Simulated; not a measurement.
# The band structure of FeS₂

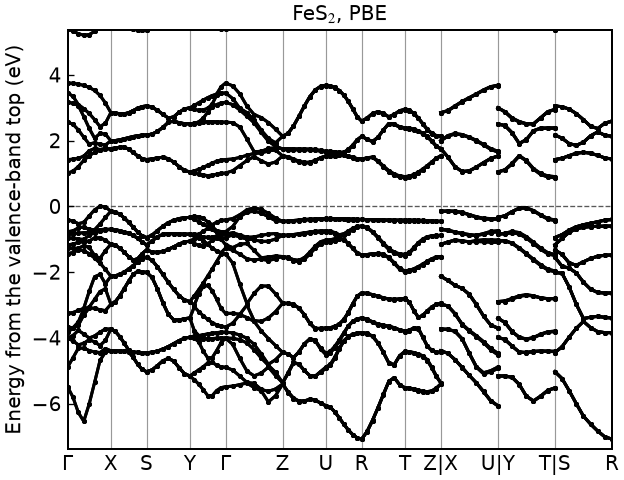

Marcasite (FeS₂) in the orthorhombic space group Pnnm, with a = 4.440 Å, b = 5.390 Å and c = 3.370 Å. The bands below were calculated with the PBE functional and spin–orbit coupling (a plane-wave cutoff of 420 eV and 6 × 6 × 8 k-points). Dots are the computed points. Zero is the top of the valence band.

Along this path the valence-band top lies between X and Γ (about 25 % of the way from X) and the conduction-band bottom at T. The gap between them is 0.87 eV and indirect; the smallest vertical gap is 1.23 eV, between T and Y (about 25 % of the way from T). The uppermost set of filled bands, 14 in number, spans 7.1 eV on these lines. Gaps from PBE tend to fall short of measured ones, often by a third or more.

What the underlying runs cost (PBE, spin-orbit, FeS2, 6 atoms, k-mesh 6×6×8, cutoff 420 eV), all on 4 threads of Arm Neoverse V1, shared host:

| run | dense mesh | wall time |
| --- | --- | --- |
| SCF | – | 37 s |
| SCF, dense-mesh levels and bands, from a saved state | 10×8×14 | 2.8 min |
